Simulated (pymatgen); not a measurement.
# Replacing Sm by Lu in SmRuSi: what the powder lines tell

SmRuSi, tetragonal, space group P4/nmm (No. 129), with a = 4.183 Å and c = 6.686 Å. Kinematic patterns for neutrons of 2.0775 Å, with 50 % of the Sm atoms replaced at random by Lu. Each pattern is scaled to its strongest line.

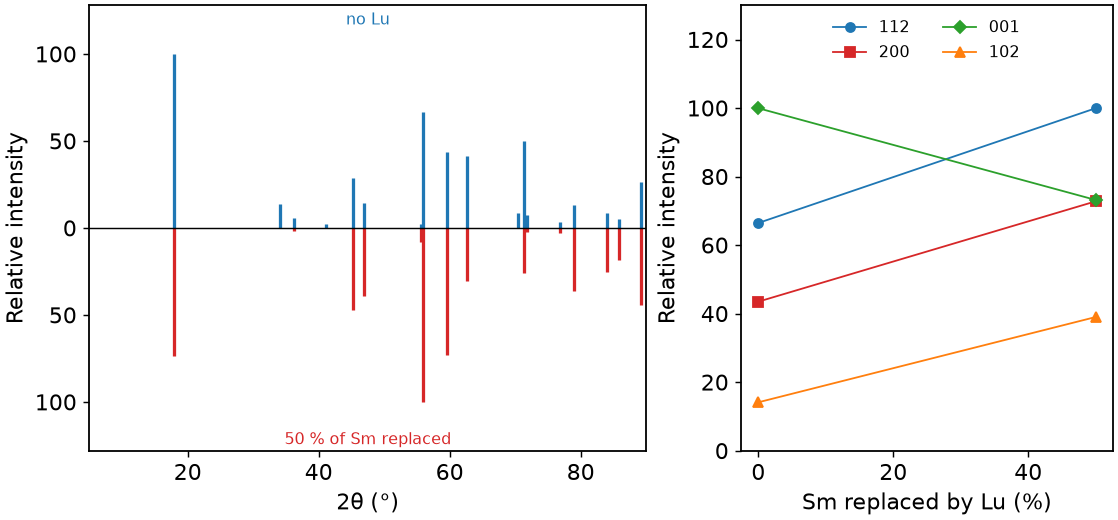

(112) at 55.93° changes most, from 66 % of the strongest line to 100 %. The cell was kept fixed, so the lines stay where they are; in a real solid solution the lattice constants would change too and shift them.

Values given without a source come from calculations.

Cost of the run (pymatgen, neutron powder pattern, SmSiRu): 1.2 s of wall time on 1 thread of Arm Neoverse V2, shared host.
